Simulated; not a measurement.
**AsN+ (quartet): PBE, BLYP, r2SCAN, B97M-V, PBE0, B3LYP, wB97M-V, B2PLYP over vertical gaps between states, def2-QZVPP**

Aim: run AsN+ (quartet) with these functionals over vertical gaps between states, and hold them against the top wave-function level at the same points.

Method: def2-QZVPP, all electrons in the functionals, frozen cores in the correlation of double hybrids and RPA; program: unnamed code, Gaussian basis.

Plan: PBE, BLYP, r2SCAN, B97M-V, PBE0, B3LYP, wB97M-V, B2PLYP, at charge 1, quartet; charge 1, doublet; charge 1, sextet.

6 further runs of the same task are left out: 6 set aside as unsound or not needed.

### 1 The system

The geometry is a PBE0/def2-TZVP stationary point (not a proven minimum). No spin-orbit coupling is included. The filled d shell of As may be among the frozen orbitals whatever the setting's name suggests; the logs give the count.

2 atoms, charge 1, spin multiplicity 4.

Atoms are counted from 1 here; the program's logs count them from 0.

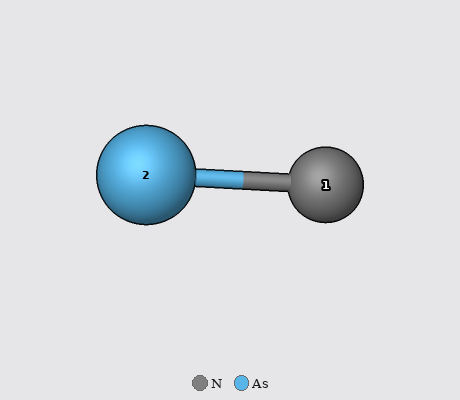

The structure; nitrogen grey, arsenic blue; atoms are numbered from 1 in the order of the file.

No dispersion term is added; B97M-V, wB97M-V hold VV10 nonlocal correlation. B3LYP takes the VWN-RPA correlation.

The geometry shown and the zero of energy belong to the point charge 1, quartet. The yardstick, RCCSD(T), and other wave-function levels (R restricted, U unrestricted, valence and pair active spaces) come from earlier runs.

### 2 PBE, charge 1, quartet

File in.yaml:

```yaml
crystal:
  periodic: [false, false, false]
  atoms:
    - {symbol: N, position_ang: [0.000000, 0.000000, 0.000000]}
    - {symbol: As, position_ang: [0.000000, 0.000000, 1.928000]}
basis:
  gaussian: {orbitals: "def2-QZVPP.json"}
total_charge: 1
magnetization: {spin_polarized: true, initial_magnetization: 3}
hamiltonian: {xc: {name: PBE}}
output: {orbitals: {seedname: orbitals}}
```

Command:

```console
dft run in.yaml --threads 1 --pin off --events-out ev --progress --plain --max-ram 2393MiB
```

What it wrote:

```text
Functional definition: PBE
  name "PBE"
  cite "Perdew, Burke & Ernzerhof, Phys. Rev. Lett. 77, 3865 (1996) doi:10.1103/PhysRevLett.77.3865"
  parent pbe
  parameter kappa = 0.804
  parameter beta = 0.06672455060314922
  exchange = pbe_x(kappa = kappa, mu = beta*pi^2/3)
  correlation = pbe_c(beta = beta)
658 factors; their error is unknown
mean field evaluation 1: about -62285.5104 eV, gradient 6.6e1 eV
mean field evaluation 2: about -62143.9254 eV, gradient 1.3e2 eV
mean field evaluation 4: about -62307.7485 eV, gradient 7.6e0 eV
mean field evaluation 8: about -62307.8400 eV, gradient 5.0e-2 eV
mean field evaluation 16: about -62307.8356 eV, gradient 2.5e-5 eV
mean field evaluation 32: about -62306.6562 eV, gradient 3.1e-5 eV
mean field evaluation 64: about -62307.8356 eV, gradient 2.3e-6 eV
mean field evaluation 96: about -62306.6562 eV, gradient 6.2e-2 eV
mean field -62307.83562634 eV, -2289.7707255002 hartree, gradient 2.0e-5 eV, S^2 3.756596; 10 other end points of the search recorded, 0 dependent functions left out
reference -62307.83566094 eV, -2289.7707267716 hartree; 21, 18 occupied and 125, 128 virtual orbitals, 658 factors
Total energy: -62307.83566094 eV, -2289.7707267716 hartree
```

Run time: 15 s. Hardware: 1 thread of Arm Neoverse V2, shared host; peak memory 0.25 GiB.

From the report: ⟨S²⟩ of the determinant 3.757 (pure quartet: 3.75).

### 3 PBE, charge 1, doublet

Changes to in.yaml since step 2:

```diff
@@ -8,3 +8,3 @@
 total_charge: 1
-magnetization: {spin_polarized: true, initial_magnetization: 3}
+magnetization: {spin_polarized: true, initial_magnetization: 1}
 hamiltonian: {xc: {name: PBE}}
```

Same command.

What it wrote (excerpt; [...] marks lines left out):

```text
Functional definition: PBE
  name "PBE"
  cite "Perdew, Burke & Ernzerhof, Phys. Rev. Lett. 77, 3865 (1996) doi:10.1103/PhysRevLett.77.3865"
  parent pbe
[...]
658 factors; their error is unknown
[...]
mean field -62309.25080875 eV, -2289.8227324944 hartree, gradient 1.0e-5 eV, S^2 0.833525; 12 other end points of the search recorded, 0 dependent functions left out
reference -62309.25084026 eV, -2289.8227336522 hartree; 20, 19 occupied and 126, 127 virtual orbitals, 658 factors
Total energy: -62309.25084026 eV, -2289.8227336522 hartree
```

Run time: 22 s. Hardware: 1 thread of Arm Neoverse V2, shared host; peak memory 0.25 GiB.

From the report: ⟨S²⟩ of the determinant 0.834 (pure doublet: 0.75).

From charge 1, quartet: -1.415 eV.

### 4 PBE, charge 1, sextet

Changes to in.yaml since step 3:

```diff
@@ -8,3 +8,3 @@
 total_charge: 1
-magnetization: {spin_polarized: true, initial_magnetization: 1}
+magnetization: {spin_polarized: true, initial_magnetization: 5}
 hamiltonian: {xc: {name: PBE}}
```

Same command.

What it wrote:

```text
Functional definition: PBE
  name "PBE"
  cite "Perdew, Burke & Ernzerhof, Phys. Rev. Lett. 77, 3865 (1996) doi:10.1103/PhysRevLett.77.3865"
  parent pbe
  parameter kappa = 0.804
  parameter beta = 0.06672455060314922
  exchange = pbe_x(kappa = kappa, mu = beta*pi^2/3)
  correlation = pbe_c(beta = beta)
658 factors; their error is unknown
mean field evaluation 1: about -62300.6732 eV, gradient 3.4e1 eV
mean field evaluation 2: about -62286.4467 eV, gradient 6.0e1 eV
mean field evaluation 4: about -62305.9438 eV, gradient 4.6e0 eV
mean field evaluation 8: about -62305.9830 eV, gradient 9.7e-2 eV
mean field evaluation 16: about -62305.9830 eV, gradient 2.5e-5 eV
mean field -62305.98299664 eV, -2289.7026426143 hartree, gradient 2.5e-5 eV, S^2 8.753258; 0 other end points of the search recorded, 0 dependent functions left out
reference -62305.98303529 eV, -2289.7026440346 hartree; 22, 17 occupied and 124, 129 virtual orbitals, 658 factors
Total energy: -62305.98303529 eV, -2289.7026440346 hartree
```

Wall time 2.4 s (1 thread of Arm Neoverse V2, shared host).

From the report: ⟨S²⟩ of the determinant 8.753 (pure sextet: 8.75).

From charge 1, quartet: +1.853 eV.

### 5 BLYP, charge 1, quartet

Changes to in.yaml since step 4:

```diff
@@ -8,4 +8,3 @@
 total_charge: 1
-magnetization: {spin_polarized: true, initial_magnetization: 5}
-hamiltonian: {xc: {name: PBE}}
-output: {orbitals: {seedname: orbitals}}
+magnetization: {spin_polarized: true, initial_magnetization: 3}
+hamiltonian: {xc: {name: BLYP}}
```

Same command.

What it wrote (excerpt; [...] marks lines left out):

```text
Functional definition: BLYP
  name "BLYP"
  cite "Becke, Phys. Rev. A 38, 3098 (1988) doi:10.1103/PhysRevA.38.3098"
  cite "Lee, Yang & Parr, Phys. Rev. B 37, 785 (1988) doi:10.1103/PhysRevB.37.785"
[...]
658 factors; their error is unknown
[...]
mean field -62320.13234059 eV, -2290.2226214139 hartree, gradient 1.4e-5 eV, S^2 3.755730; 10 other end points of the search recorded, 0 dependent functions left out
reference -62320.13258185 eV, -2290.2226302799 hartree; 21, 18 occupied and 125, 128 virtual orbitals, 658 factors
Total energy: -62320.13258185 eV, -2290.2226302799 hartree
```

Wall time 17 s (1 thread of Arm Neoverse V2, shared host).

From the report: ⟨S²⟩ of the determinant 3.756 (pure quartet: 3.75).

### 6 BLYP, charge 1, doublet

Changes to in.yaml since step 5:

```diff
@@ -8,3 +8,3 @@
 total_charge: 1
-magnetization: {spin_polarized: true, initial_magnetization: 3}
+magnetization: {spin_polarized: true, initial_magnetization: 1}
 hamiltonian: {xc: {name: BLYP}}
```

Launched as before.

What it wrote (excerpt; [...] marks lines left out):

```text
Functional definition: BLYP
  name "BLYP"
  cite "Becke, Phys. Rev. A 38, 3098 (1988) doi:10.1103/PhysRevA.38.3098"
  cite "Lee, Yang & Parr, Phys. Rev. B 37, 785 (1988) doi:10.1103/PhysRevB.37.785"
[...]
658 factors; their error is unknown
[...]
mean field -62321.65115875 eV, -2290.2784369518 hartree, gradient 1.1e-5 eV, S^2 0.814240; 17 other end points of the search recorded, 0 dependent functions left out
reference -62321.65140126 eV, -2290.2784458636 hartree; 20, 19 occupied and 126, 127 virtual orbitals, 658 factors
Total energy: -62321.65140126 eV, -2290.2784458636 hartree
```

Wall time 30 s (1 thread of Arm Neoverse V2, shared host); peak memory 0.27 GiB.

From the report: ⟨S²⟩ of the determinant 0.814 (pure doublet: 0.75).

From charge 1, quartet: -1.519 eV.

### 7 BLYP, charge 1, sextet

Changes to in.yaml since step 6:

```diff
@@ -8,3 +8,3 @@
 total_charge: 1
-magnetization: {spin_polarized: true, initial_magnetization: 1}
+magnetization: {spin_polarized: true, initial_magnetization: 5}
 hamiltonian: {xc: {name: BLYP}}
```

Same command.

What it wrote:

```text
Functional definition: BLYP
  name "BLYP"
  cite "Becke, Phys. Rev. A 38, 3098 (1988) doi:10.1103/PhysRevA.38.3098"
  cite "Lee, Yang & Parr, Phys. Rev. B 37, 785 (1988) doi:10.1103/PhysRevB.37.785"
  parameter beta = 0.0042
  parameter a = 0.04918
  parameter b = 0.132
  parameter c = 0.2533
  parameter d = 0.349
  exchange = b88_x(beta = beta)
  correlation = lyp_c(a = a, b = b, c = c, d = d)
658 factors; their error is unknown
mean field evaluation 1: about -62312.3392 eV, gradient 3.6e1 eV
mean field evaluation 2: about -62296.6539 eV, gradient 6.3e1 eV
mean field evaluation 4: about -62318.0326 eV, gradient 4.8e0 eV
mean field evaluation 8: about -62318.0810 eV, gradient 9.5e-2 eV
mean field evaluation 16: about -62318.0811 eV, gradient 6.3e-5 eV
mean field -62318.08105181 eV, -2290.1472379414 hartree, gradient 6.3e-5 eV, S^2 8.753454; 0 other end points of the search recorded, 0 dependent functions left out
reference -62318.08130368 eV, -2290.1472471977 hartree; 22, 17 occupied and 124, 129 virtual orbitals, 658 factors
Total energy: -62318.08130368 eV, -2290.1472471977 hartree
```

It took 2.6 s on 1 thread of Arm Neoverse V2, shared host.

From the report: ⟨S²⟩ of the determinant 8.753 (pure sextet: 8.75).

From charge 1, quartet: +2.051 eV.

### 8 r2SCAN, charge 1, quartet

Changes to in.yaml since step 7:

```diff
@@ -8,3 +8,3 @@
 total_charge: 1
-magnetization: {spin_polarized: true, initial_magnetization: 5}
-hamiltonian: {xc: {name: BLYP}}
+magnetization: {spin_polarized: true, initial_magnetization: 3}
+hamiltonian: {xc: {name: r2SCAN}}
```

Same command.

What it wrote (excerpt; [...] marks lines left out):

```text
Functional definition: r2SCAN
  name "r2SCAN"
  cite "Furness, Kaplan, Ning, Perdew & Sun, J. Phys. Chem. Lett. 11, 8208 (2020) doi:10.1021/acs.jpclett.0c02405"
  cite "Furness, Kaplan, Ning, Perdew & Sun, J. Phys. Chem. Lett. 11, 9248 (2020) doi:10.1021/acs.jpclett.0c03077"
  parent r2scan
[...]
658 factors; their error is unknown
[...]
mean field -62317.40377711 eV, -2290.1223485554 hartree, gradient 8.7e-6 eV, S^2 3.764578; 11 other end points of the search recorded, 0 dependent functions left out
reference -62317.40378979 eV, -2290.1223490215 hartree; 21, 18 occupied and 125, 128 virtual orbitals, 658 factors
Total energy: -62317.40378979 eV, -2290.1223490215 hartree
```

Wall time 35 s (1 thread of Arm Neoverse V2, shared host); peak memory 0.28 GiB.

From the report: ⟨S²⟩ of the determinant 3.765 (pure quartet: 3.75).

### 9 r2SCAN, charge 1, doublet

Changes to in.yaml since step 8:

```diff
@@ -8,3 +8,3 @@
 total_charge: 1
-magnetization: {spin_polarized: true, initial_magnetization: 3}
+magnetization: {spin_polarized: true, initial_magnetization: 1}
 hamiltonian: {xc: {name: r2SCAN}}
```

The command is unchanged.

What it wrote (excerpt; [...] marks lines left out):

```text
Functional definition: r2SCAN
  name "r2SCAN"
  cite "Furness, Kaplan, Ning, Perdew & Sun, J. Phys. Chem. Lett. 11, 8208 (2020) doi:10.1021/acs.jpclett.0c02405"
  cite "Furness, Kaplan, Ning, Perdew & Sun, J. Phys. Chem. Lett. 11, 9248 (2020) doi:10.1021/acs.jpclett.0c03077"
  parent r2scan
[...]
658 factors; their error is unknown
[...]
mean field -62318.56109605 eV, -2290.1648792420 hartree, gradient 2.7e-5 eV, S^2 1.151327; 11 other end points of the search recorded, 0 dependent functions left out
reference -62318.56110795 eV, -2290.1648796793 hartree; 20, 19 occupied and 126, 127 virtual orbitals, 658 factors
Total energy: -62318.56110795 eV, -2290.1648796793 hartree
```

It took 60 s on 1 thread of Arm Neoverse V2, shared host; peak memory 0.3 GiB.

From the report: ⟨S²⟩ of the determinant 1.151 (pure doublet: 0.75).

From charge 1, quartet: -1.157 eV.

### 10 r2SCAN, charge 1, sextet

Changes to in.yaml since step 9:

```diff
@@ -8,3 +8,3 @@
 total_charge: 1
-magnetization: {spin_polarized: true, initial_magnetization: 1}
+magnetization: {spin_polarized: true, initial_magnetization: 5}
 hamiltonian: {xc: {name: r2SCAN}}
```

The command is unchanged.

What it wrote:

```text
Functional definition: r2SCAN
  name "r2SCAN"
  cite "Furness, Kaplan, Ning, Perdew & Sun, J. Phys. Chem. Lett. 11, 8208 (2020) doi:10.1021/acs.jpclett.0c02405"
  cite "Furness, Kaplan, Ning, Perdew & Sun, J. Phys. Chem. Lett. 11, 9248 (2020) doi:10.1021/acs.jpclett.0c03077"
  parent r2scan
  parameter k0 = 0.174
  parameter k1 = 0.065
  parameter a1 = 4.9479
  exchange = r2scan_x(k0 = k0, k1 = k1, a1 = a1)
  correlation = r2scan_c
658 factors; their error is unknown
mean field evaluation 1: about -62311.9231 eV, gradient 3.0e1 eV
mean field evaluation 2: about -62304.6659 eV, gradient 4.6e1 eV
mean field evaluation 4: about -62315.9448 eV, gradient 3.7e0 eV
mean field evaluation 8: about -62315.9590 eV, gradient 1.5e-1 eV
mean field evaluation 16: about -62315.9590 eV, gradient 1.9e-5 eV
mean field -62315.95901355 eV, -2290.0692544737 hartree, gradient 2.6e-5 eV, S^2 8.756732; 0 other end points of the search recorded, 0 dependent functions left out
reference -62315.95902686 eV, -2290.0692549630 hartree; 22, 17 occupied and 124, 129 virtual orbitals, 658 factors
Total energy: -62315.95902686 eV, -2290.0692549630 hartree
```

Wall time 6.5 s (1 thread of Arm Neoverse V2, shared host).

From the report: ⟨S²⟩ of the determinant 8.757 (pure sextet: 8.75).

From charge 1, quartet: +1.445 eV.

### 11 B97M-V, charge 1, quartet

Changes to in.yaml since step 10:

```diff
@@ -8,3 +8,3 @@
 total_charge: 1
-magnetization: {spin_polarized: true, initial_magnetization: 5}
-hamiltonian: {xc: {name: r2SCAN}}
+magnetization: {spin_polarized: true, initial_magnetization: 3}
+hamiltonian: {xc: {name: B97M-V}}
```

Same command.

What it wrote (excerpt; [...] marks lines left out):

```text
Functional definition: B97M-V
  name "B97M-V"
  cite "Mardirossian & Head-Gordon, J. Chem. Phys. 142, 074111 (2015) doi:10.1063/1.4907719"
  cite "Becke, J. Chem. Phys. 107, 8554 (1997) doi:10.1063/1.475007"
  cite "Vydrov & Van Voorhis, J. Chem. Phys. 133, 244103 (2010) doi:10.1063/1.3521275"
  # Of w^i u^j: cxij and so on, Table III.
[...]
  gx(w, u) = cx00 + cx01*u + cx02*u^2 + (cx10 + cx11*u)*w
  gss(w, u) = css00 + css02*u^2 + css10*w + (css32*w^3 + css42*w^4)*u^2
  gos(w, u) = cos00 + cos01*u + cos03*u^3 + cos10*w + cos32*w^3*u^2
[...]
      + integral(e_c_pw_mod_opposite_spin*gos(b97_w_opposite, b97_u_opposite)) + vv10(b, c)
658 factors; their error is unknown
[...]
mean field -62306.92662580 eV, -2289.7373203462 hartree, gradient 2.0e-5 eV, S^2 3.764858; 10 other end points of the search recorded, 0 dependent functions left out
reference -62306.92667623 eV, -2289.7373221996 hartree; 21, 18 occupied and 125, 128 virtual orbitals, 658 factors
Total energy: -62306.92667623 eV, -2289.7373221996 hartree
```

It took 46 s on 1 thread of Arm Neoverse V2, shared host; peak memory 0.33 GiB.

From the report: ⟨S²⟩ of the determinant 3.765 (pure quartet: 3.75).

### 12 B97M-V, charge 1, doublet

Changes to in.yaml since step 11:

```diff
@@ -8,3 +8,3 @@
 total_charge: 1
-magnetization: {spin_polarized: true, initial_magnetization: 3}
+magnetization: {spin_polarized: true, initial_magnetization: 1}
 hamiltonian: {xc: {name: B97M-V}}
```

Launched as before.

What it wrote (excerpt; [...] marks lines left out):

```text
Functional definition: B97M-V
  name "B97M-V"
  cite "Mardirossian & Head-Gordon, J. Chem. Phys. 142, 074111 (2015) doi:10.1063/1.4907719"
  cite "Becke, J. Chem. Phys. 107, 8554 (1997) doi:10.1063/1.475007"
  cite "Vydrov & Van Voorhis, J. Chem. Phys. 133, 244103 (2010) doi:10.1063/1.3521275"
  # Of w^i u^j: cxij and so on, Table III.
[...]
  gx(w, u) = cx00 + cx01*u + cx02*u^2 + (cx10 + cx11*u)*w
  gss(w, u) = css00 + css02*u^2 + css10*w + (css32*w^3 + css42*w^4)*u^2
  gos(w, u) = cos00 + cos01*u + cos03*u^3 + cos10*w + cos32*w^3*u^2
[...]
      + integral(e_c_pw_mod_opposite_spin*gos(b97_w_opposite, b97_u_opposite)) + vv10(b, c)
658 factors; their error is unknown
[...]
mean field -62308.08038671 eV, -2289.7797202780 hartree, gradient 2.1e-5 eV, S^2 1.108908; 9 other end points of the search recorded, 0 dependent functions left out
reference -62308.08043395 eV, -2289.7797220137 hartree; 20, 19 occupied and 126, 127 virtual orbitals, 658 factors
Total energy: -62308.08043395 eV, -2289.7797220137 hartree
```

Wall time 58 s (1 thread of Arm Neoverse V2, shared host); peak memory 0.32 GiB.

From the report: ⟨S²⟩ of the determinant 1.109 (pure doublet: 0.75).

From charge 1, quartet: -1.154 eV.

### 13 B97M-V, charge 1, sextet

Changes to in.yaml since step 12:

```diff
@@ -8,3 +8,3 @@
 total_charge: 1
-magnetization: {spin_polarized: true, initial_magnetization: 1}
+magnetization: {spin_polarized: true, initial_magnetization: 5}
 hamiltonian: {xc: {name: B97M-V}}
```

Launched as before.

What it wrote (excerpt; [...] marks lines left out):

```text
Functional definition: B97M-V
  name "B97M-V"
  cite "Mardirossian & Head-Gordon, J. Chem. Phys. 142, 074111 (2015) doi:10.1063/1.4907719"
  cite "Becke, J. Chem. Phys. 107, 8554 (1997) doi:10.1063/1.475007"
  cite "Vydrov & Van Voorhis, J. Chem. Phys. 133, 244103 (2010) doi:10.1063/1.3521275"
  # Of w^i u^j: cxij and so on, Table III.
[...]
  gx(w, u) = cx00 + cx01*u + cx02*u^2 + (cx10 + cx11*u)*w
  gss(w, u) = css00 + css02*u^2 + css10*w + (css32*w^3 + css42*w^4)*u^2
  gos(w, u) = cos00 + cos01*u + cos03*u^3 + cos10*w + cos32*w^3*u^2
[...]
      + integral(e_c_pw_mod_opposite_spin*gos(b97_w_opposite, b97_u_opposite)) + vv10(b, c)
658 factors; their error is unknown
[...]
mean field -62305.37105809 eV, -2289.6801542876 hartree, gradient 3.4e-5 eV, S^2 8.757107; 0 other end points of the search recorded, 0 dependent functions left out
reference -62305.37110991 eV, -2289.6801561920 hartree; 22, 17 occupied and 124, 129 virtual orbitals, 658 factors
Total energy: -62305.37110991 eV, -2289.6801561920 hartree
```

It took 9.5 s on 1 thread of Arm Neoverse V2, shared host.

From the report: ⟨S²⟩ of the determinant 8.757 (pure sextet: 8.75).

From charge 1, quartet: +1.556 eV.

### 14 PBE0, charge 1, quartet

Changes to in.yaml since step 13:

```diff
@@ -8,3 +8,4 @@
 total_charge: 1
-magnetization: {spin_polarized: true, initial_magnetization: 5}
-hamiltonian: {xc: {name: B97M-V}}
+magnetization: {spin_polarized: true, initial_magnetization: 3}
+hamiltonian: {xc: {name: PBE0}}
+output: {orbitals: {seedname: orbitals}}
```

Launched as before.

What it wrote:

```text
Functional definition: PBE0
  name "PBE0"
  cite "Adamo & Barone, J. Chem. Phys. 110, 6158 (1999) doi:10.1063/1.478522"
  cite "Perdew, Burke & Ernzerhof, Phys. Rev. Lett. 77, 3865 (1996) doi:10.1103/PhysRevLett.77.3865"
  parent pbe
  parameter a = 0.25
  parameter kappa = 0.804
  parameter beta = 0.06672455060314922
  exchange = (1 - a)*pbe_x(kappa = kappa, mu = beta*pi^2/3) + a*exact_x
  correlation = pbe_c(beta = beta)
727 factors; their error is unknown
mean field evaluation 1: about -62293.4905 eV, gradient 5.4e1 eV
mean field evaluation 2: about -62218.3282 eV, gradient 1.1e2 eV
mean field evaluation 4: about -62308.4953 eV, gradient 6.5e0 eV
mean field evaluation 8: about -62308.6162 eV, gradient 5.2e-1 eV
mean field evaluation 16: about -62308.8047 eV, gradient 3.3e-3 eV
mean field evaluation 32: about -62309.2185 eV, gradient 5.8e0 eV
mean field -62309.42429230 eV, -2289.8291078972 hartree, gradient 3.5e-6 eV, S^2 3.759975; 3 other end points of the search recorded, 0 dependent functions left out
reference -62309.42431839 eV, -2289.8291088562 hartree; 21, 18 occupied and 125, 128 virtual orbitals, 727 factors
Total energy: -62309.42431839 eV, -2289.8291088562 hartree
```

Run time: 12 s. Hardware: 1 thread of Arm Neoverse V2, shared host; peak memory 0.28 GiB.

From the report: ⟨S²⟩ of the determinant 3.760 (pure quartet: 3.75).

### 15 PBE0, charge 1, doublet

Changes to in.yaml since step 14:

```diff
@@ -8,3 +8,3 @@
 total_charge: 1
-magnetization: {spin_polarized: true, initial_magnetization: 3}
+magnetization: {spin_polarized: true, initial_magnetization: 1}
 hamiltonian: {xc: {name: PBE0}}
```

The command is unchanged.

What it wrote (excerpt; [...] marks lines left out):

```text
Functional definition: PBE0
  name "PBE0"
  cite "Adamo & Barone, J. Chem. Phys. 110, 6158 (1999) doi:10.1063/1.478522"
  cite "Perdew, Burke & Ernzerhof, Phys. Rev. Lett. 77, 3865 (1996) doi:10.1103/PhysRevLett.77.3865"
  parent pbe
[...]
727 factors; their error is unknown
[...]
mean field -62310.44890871 eV, -2289.8667618558 hartree, gradient 1.4e-5 eV, S^2 1.247684; 8 other end points of the search recorded, 0 dependent functions left out
reference -62310.44893295 eV, -2289.8667627465 hartree; 20, 19 occupied and 126, 127 virtual orbitals, 727 factors
Total energy: -62310.44893295 eV, -2289.8667627465 hartree
```

Run time: 30 s. Hardware: 1 thread of Arm Neoverse V2, shared host; peak memory 0.3 GiB.

From the report: ⟨S²⟩ of the determinant 1.248 (pure doublet: 0.75).

From charge 1, quartet: -1.025 eV.

### 16 PBE0, charge 1, sextet

Changes to in.yaml since step 15:

```diff
@@ -8,3 +8,3 @@
 total_charge: 1
-magnetization: {spin_polarized: true, initial_magnetization: 1}
+magnetization: {spin_polarized: true, initial_magnetization: 5}
 hamiltonian: {xc: {name: PBE0}}
```

Launched as before.

What it wrote:

```text
Functional definition: PBE0
  name "PBE0"
  cite "Adamo & Barone, J. Chem. Phys. 110, 6158 (1999) doi:10.1063/1.478522"
  cite "Perdew, Burke & Ernzerhof, Phys. Rev. Lett. 77, 3865 (1996) doi:10.1103/PhysRevLett.77.3865"
  parent pbe
  parameter a = 0.25
  parameter kappa = 0.804
  parameter beta = 0.06672455060314922
  exchange = (1 - a)*pbe_x(kappa = kappa, mu = beta*pi^2/3) + a*exact_x
  correlation = pbe_c(beta = beta)
727 factors; their error is unknown
mean field evaluation 1: about -62304.6370 eV, gradient 2.6e1 eV
mean field evaluation 2: about -62302.5727 eV, gradient 3.3e1 eV
mean field evaluation 4: about -62307.7575 eV, gradient 2.2e0 eV
mean field evaluation 8: about -62307.9080 eV, gradient 1.4e-1 eV
mean field evaluation 16: about -62307.9081 eV, gradient 3.1e-5 eV
mean field -62307.90806999 eV, -2289.7733877553 hartree, gradient 3.1e-5 eV, S^2 8.754783; 0 other end points of the search recorded, 0 dependent functions left out
reference -62307.90809899 eV, -2289.7733888210 hartree; 22, 17 occupied and 124, 129 virtual orbitals, 727 factors
Total energy: -62307.90809899 eV, -2289.7733888210 hartree
```

It took 3.5 s on 1 thread of Arm Neoverse V2, shared host; peak memory 0.26 GiB.

From the report: ⟨S²⟩ of the determinant 8.755 (pure sextet: 8.75).

From charge 1, quartet: +1.516 eV.

[end of part 1 of 2]
